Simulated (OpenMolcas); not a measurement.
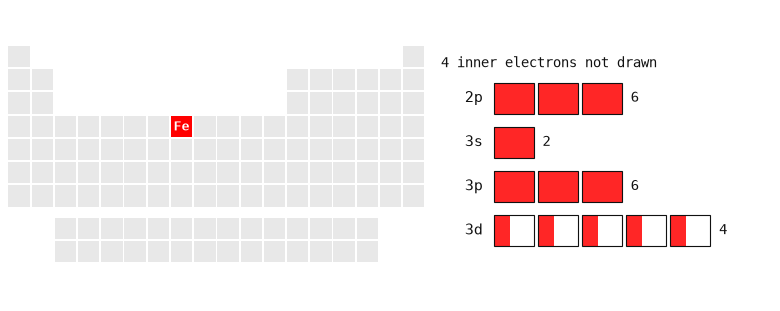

Fig. 1: Left, the place of iron in the periodic table; right, the outer shells of the leading configuration of the lowest level: a box for each of the 2l + 1 orbitals, shaded by the share of the shell that is filled, with the electron count at the right.

## Multiconfigurational calculation, with input and output: Fe⁴⁺

Fe⁴⁺, among 5 point charges of −1.5 e at 1.86 Å, square pyramid (C4v), axial distortion 0.99, whose field is part of the energies. Computed at this level: state-averaged SS-CASPT2, IPEA shift 0.25, imaginary shift 0.1 hartree, closed shells 3s 3p correlated, active space 4 electrons in the shell 3d, basis ANO-RCC-VDZP, DKH2 scalar Hamiltonian, spin-orbit coupling by RASSI with atomic mean-field integrals (OpenMolcas).

**Input file**
```
&GATEWAY
Coord
1

Fe 0.0 0.0 0.0
Basis=ANO-RCC-VDZP
Group=NoSym
NoMove
AngMom=0.0 0.0 0.0
AMFI
XField
5 Angstrom 0
1.860000 0.000000 0.000000 -1.500000
0.000000 1.860000 0.000000 -1.500000
-1.860000 0.000000 0.000000 -1.500000
0.000000 -1.860000 0.000000 -1.500000
0.000000 0.000000 1.841400 -1.500000
&SEWARD
&RASSCF
FileOrb=start.orb
Symmetry=1
Spin=5
nActEl=4 0 0
Inactive=9
Ras2=5
CIRoot=5 5 1
SDav=5
CIMx=300
Iter=120 100
PrWF=0.3
OrbListing=Nothing
MaxOrb=0
>>> COPY $Project.JobIph JOB001
&RASSCF
FileOrb=start.orb
Symmetry=1
Spin=3
nActEl=4 0 0
Inactive=9
Ras2=5
CIRoot=45 45 1
SDav=45
CIMx=300
Iter=120 100
PrWF=0.3
OrbListing=Nothing
MaxOrb=0
>>> COPY $Project.JobIph JOB002
&RASSCF
FileOrb=start.orb
Symmetry=1
Spin=1
nActEl=4 0 0
Inactive=9
Ras2=5
CIRoot=50 50 1
SDav=50
CIMx=300
Iter=120 100
PrWF=0.3
OrbListing=Nothing
MaxOrb=0
>>> COPY $Project.JobIph JOB003
&RASSI
NrOfJobIphs=3 5 45 50
1 2 3 4 5
1 2 3 4 5 6 7 8 9 10 11 12 13 14 15 16 17 18 19 20 21 22 23 24 25 26 27
28 29 30 31 32 33 34 35 36 37 38 39 40 41 42 43 44 45
1 2 3 4 5 6 7 8 9 10 11 12 13 14 15 16 17 18 19 20 21 22 23 24 25 26 27
28 29 30 31 32 33 34 35 36 37 38 39 40 41 42 43 44 45 46 47 48 49 50
IphNames
JOB001
JOB002
JOB003
EJob
SpinOrbit
DIPRint=1.0
SOCoupling=1000.0
Subsets=2
Property=9
'ANGMOM' 1 'ANGMOM' 2 'ANGMOM' 3 'MLTPL  1' 1 'MLTPL  1' 2 'MLTPL  1' 3
'AMFI' 1 'AMFI' 2 'AMFI' 3
SOProperty=3
'ANGMOM' 1 'ANGMOM' 2 'ANGMOM' 3
>>> COPY JOB001 $Project.JobIph
&CASPT2
Multistate=5 1 2 3 4 5
NoMult
Frozen=5
IPEA=0.25
Imaginary=0.1
MaxIter=60
WThr=0.0 0.3 0.05
PrWF=0.5
NoMix
>>> COPY JOB002 $Project.JobIph
&CASPT2
Multistate=45 1 2 3 4 5 6 7 8 9 10 11 12 13 14 15 16 17 18 19 20 21 22
23 24 25 26 27 28 29 30 31 32 33 34 35 36 37 38 39 40 41 42 43 44 45
NoMult
Frozen=5
IPEA=0.25
Imaginary=0.1
MaxIter=60
WThr=0.0 0.3 0.05
PrWF=0.5
NoMix
>>> COPY JOB003 $Project.JobIph
&CASPT2
Multistate=50 1 2 3 4 5 6 7 8 9 10 11 12 13 14 15 16 17 18 19 20 21 22
23 24 25 26 27 28 29 30 31 32 33 34 35 36 37 38 39 40 41 42 43 44 45 46
47 48 49 50
NoMult
Frozen=5
IPEA=0.25
Imaginary=0.1
MaxIter=60
WThr=0.0 0.3 0.05
PrWF=0.5
NoMix
```

The file start.orb holds starting orbitals from an earlier step. A driver script formed the levels outside the program, from RASSI's spin-orbit matrix and the CASPT2 energies (for multi-state variants, the effective Hamiltonian), averaged over the components of each term or state. The log and the time are those of the CASPT2 step.

Run as:
```bash
OMP_NUM_THREADS=1 MOLCAS_MEM=1689 MOLCAS_PROJECT=a pymolcas a.inp > a.log  # once for each step of the input, in one work folder
```

**Output (extracts)**
```
--- CASPT2 ---
Orbital specifications:
      -----------------------

      Symmetry species                           1
                                                 a
      Frozen orbitals                            5
      Inactive orbitals                          4
      Active orbitals                            5
      Secondary orbitals                        20
      Deleted orbitals                           0
      Number of basis functions                 34
Type of calculation                        SS-CASPT2
      Fock operator                              state-specific
      IPEA shift                                 0.25
      Real shift                                 0.00
      Imaginary shift                            0.10
      The input orbitals will be transformed to quasi-canonical
Reference energy:       -1276.0752410469
      E2 (Non-variational):      -0.2306085966
      Shift correction:          -0.0000487905
      E2 (Variational):          -0.2306573871
      Total energy:           -1276.3058984340
      Residual norm:              0.0000006041
      Reference weight:           0.96901
      Contributions to the CASPT2 correlation energy
      Active & Virtual Only:         -0.0251766982
      One Inactive Excited:          -0.1144647703
      Two Inactive Excited:          -0.0909671281
Reference energy:       -1276.0651486010
      E2 (Non-variational):      -0.2299806954
      Shift correction:          -0.0000479437
      E2 (Variational):          -0.2300286391
      Total energy:           -1276.2951772401
      Residual norm:              0.0000006136
      Reference weight:           0.96921
      Contributions to the CASPT2 correlation energy
      Active & Virtual Only:         -0.0248432572
      One Inactive Excited:          -0.1142360760
      Two Inactive Excited:          -0.0909013621
::    CASPT2 Root  1     Total energy:  -1276.30589843
::    CASPT2 Root  2     Total energy:  -1276.29517724
::    CASPT2 Root  3     Total energy:  -1276.28394259
::    CASPT2 Root  4     Total energy:  -1276.28204140
::    CASPT2 Root  5     Total energy:  -1276.28204140
--- CASPT2 ---
Orbital specifications:
      -----------------------

      Symmetry species                           1
                                                 a
      Frozen orbitals                            5
      Inactive orbitals                          4
      Active orbitals                            5
      Secondary orbitals                        20
      Deleted orbitals                           0
      Number of basis functions                 34
Type of calculation                        SS-CASPT2
      Fock operator                              state-specific
      IPEA shift                                 0.25
      Real shift                                 0.00
      Imaginary shift                            0.10
      The input orbitals will be transformed to quasi-canonical
Reference energy:       -1275.9488020730
      E2 (Non-variational):      -0.2324456609
      Shift correction:          -0.0000522941
      E2 (Variational):          -0.2324979550
      Total energy:           -1276.1813000279
      Residual norm:              0.0000002603
      Reference weight:           0.96845
      Contributions to the CASPT2 correlation energy
      Active & Virtual Only:         -0.0243553602
      One Inactive Excited:          -0.1215729302
      Two Inactive Excited:          -0.0865173705
Reference energy:       -1275.9488020730
      E2 (Non-variational):      -0.2324456618
      Shift correction:          -0.0000522941
      E2 (Variational):          -0.2324979560
      Total energy:           -1276.1813000289
      Residual norm:              0.0000002603
      Reference weight:           0.96845
      Contributions to the CASPT2 correlation energy
      Active & Virtual Only:         -0.0243553620
      One Inactive Excited:          -0.1215729294
      Two Inactive Excited:          -0.0865173705
::    CASPT2 Root  1     Total energy:  -1276.18130003
::    CASPT2 Root  2     Total energy:  -1276.18130003
::    CASPT2 Root  3     Total energy:  -1276.18116635
::    CASPT2 Root  4     Total energy:  -1276.17989912
::    CASPT2 Root  5     Total energy:  -1276.17565374
::    CASPT2 Root  6     Total energy:  -1276.17254041
::    CASPT2 Root  7     Total energy:  -1276.17254040
::    CASPT2 Root  8     Total energy:  -1276.17166596
::    CASPT2 Root  9     Total energy:  -1276.17129766
::    CASPT2 Root 10     Total energy:  -1276.16811838
::    CASPT2 Root 11     Total energy:  -1276.16811838
::    CASPT2 Root 12     Total energy:  -1276.17340746
::    CASPT2 Root 13     Total energy:  -1276.16799126
::    CASPT2 Root 14     Total energy:  -1276.16799126
::    CASPT2 Root 15     Total energy:  -1276.16795650
::    CASPT2 Root 16     Total energy:  -1276.16707831
::    CASPT2 Root 17     Total energy:  -1276.16398661
::    CASPT2 Root 18     Total energy:  -1276.16398661
::    CASPT2 Root 19     Total energy:  -1276.15607974
::    CASPT2 Root 20     Total energy:  -1276.15467411
::    CASPT2 Root 21     Total energy:  -1276.15467412
::    CASPT2 Root 22     Total energy:  -1276.15263149
::    CASPT2 Root 23     Total energy:  -1276.15042818
::    CASPT2 Root 24     Total energy:  -1276.15042818
::    CASPT2 Root 25     Total energy:  -1276.14928924
::    CASPT2 Root 26     Total energy:  -1276.14758066
::    CASPT2 Root 27     Total energy:  -1276.14324879
::    CASPT2 Root 28     Total energy:  -1276.14091371
::    CASPT2 Root 29     Total energy:  -1276.13856344
::    CASPT2 Root 30     Total energy:  -1276.13856343
--- CASPT2 ---
Orbital specifications:
      -----------------------

      Symmetry species                           1
                                                 a
      Frozen orbitals                            5
      Inactive orbitals                          4
      Active orbitals                            5
      Secondary orbitals                        20
      Deleted orbitals                           0
      Number of basis functions                 34
Type of calculation                        SS-CASPT2
      Fock operator                              state-specific
      IPEA shift                                 0.25
      Real shift                                 0.00
      Imaginary shift                            0.10
      The input orbitals will be transformed to quasi-canonical
Reference energy:       -1275.8915090049
      E2 (Non-variational):      -0.2328226509
      Shift correction:          -0.0000522214
      E2 (Variational):          -0.2328748723
      Total energy:           -1276.1243838772
      Residual norm:              0.0000002000
      Reference weight:           0.96842
      Contributions to the CASPT2 correlation energy
      Active & Virtual Only:         -0.0225700682
      One Inactive Excited:          -0.1281636693
      Two Inactive Excited:          -0.0820889133
Reference energy:       -1275.8909589953
      E2 (Non-variational):      -0.2338000899
      Shift correction:          -0.0000524843
      E2 (Variational):          -0.2338525742
      Total energy:           -1276.1248115694
      Residual norm:              0.0000001941
      Reference weight:           0.96822
      Contributions to the CASPT2 correlation energy
      Active & Virtual Only:         -0.0228879892
      One Inactive Excited:          -0.1281955207
      Two Inactive Excited:          -0.0827165800
::    CASPT2 Root  1     Total energy:  -1276.12438388
::    CASPT2 Root  2     Total energy:  -1276.12481157
::    CASPT2 Root  3     Total energy:  -1276.12481157
::    CASPT2 Root  4     Total energy:  -1276.12401436
::    CASPT2 Root  5     Total energy:  -1276.11889826
::    CASPT2 Root  6     Total energy:  -1276.11889826
::    CASPT2 Root  7     Total energy:  -1276.11475319
::    CASPT2 Root  8     Total energy:  -1276.11967773
::    CASPT2 Root  9     Total energy:  -1276.11821234
::    CASPT2 Root 10     Total energy:  -1276.11911675
::    CASPT2 Root 11     Total energy:  -1276.11577450
::    CASPT2 Root 12     Total energy:  -1276.11577449
::    CASPT2 Root 13     Total energy:  -1276.10645100
::    CASPT2 Root 14     Total energy:  -1276.11348850
::    CASPT2 Root 15     Total energy:  -1276.10695265
::    CASPT2 Root 16     Total energy:  -1276.10695265
::    CASPT2 Root 17     Total energy:  -1276.10774196
::    CASPT2 Root 18     Total energy:  -1276.09973146
::    CASPT2 Root 19     Total energy:  -1276.10848552
::    CASPT2 Root 20     Total energy:  -1276.10212286
::    CASPT2 Root 21     Total energy:  -1276.10212285
::    CASPT2 Root 22     Total energy:  -1276.10386236
::    CASPT2 Root 23     Total energy:  -1276.09437041
::    CASPT2 Root 24     Total energy:  -1276.08130279
::    CASPT2 Root 25     Total energy:  -1276.07328743
::    CASPT2 Root 26     Total energy:  -1276.06805606
::    CASPT2 Root 27     Total energy:  -1276.06805606
::    CASPT2 Root 28     Total energy:  -1276.06579435
::    CASPT2 Root 29     Total energy:  -1276.04815548
::    CASPT2 Root 30     Total energy:  -1276.04386843
```

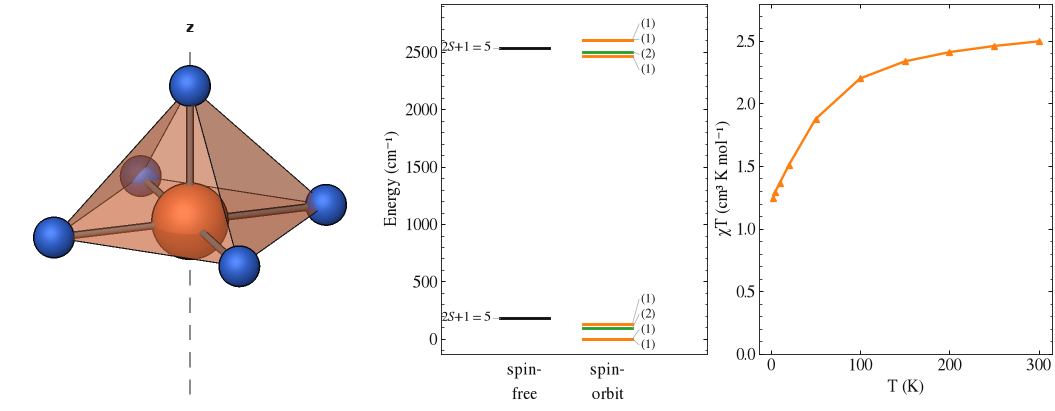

Fig. 2: Fe⁴⁺ (3d⁴) among 5 point charges of −1.5 e at 1.86 Å, arranged as: square pyramid (C4v), axial distortion 0.99, with its levels and susceptibility. Labels give the representation in O, Td, D4 or D3 as the site allows (double group for half-integer spin) where it could be assigned and, in brackets, the degeneracy; spin-free states, where drawn, share the zero of the spin-orbit levels. Powder susceptibility by Van Vleck's formula. The ground level is non-degenerate, 100 % from states of spin multiplicity 5. The next level lies only 0.49 cm⁻¹ higher, so the two form a quasi-doublet; the first real gap is 95 cm⁻¹. χT is 1.24 cm³ K mol⁻¹ at 2 K and 2.50 at 300 K, an effective moment of 4.47 μB.

**Key numbers**

| quantity | value |
| --- | --- |
| outcome | converged |
| energy of the lowest spin-free term | −1276.30590 hartree |
| energy of the lowest spin-orbit level | −1276.30671 hartree |
| CASPT2 correlation energy | −0.2307 hartree |
| largest spread among components of a term | 0.0 cm⁻¹ |
| lowest reference weight | 0.957 |
| hardware | 1 thread of Arm Neoverse V2, 24 GiB of memory available, shared host |
| wall time | 6.2 s |

**Remarks**

To bear in mind: point charges lack covalency, field too small at true ligand charges; small active space favours high spin, ground spin may be wrong.
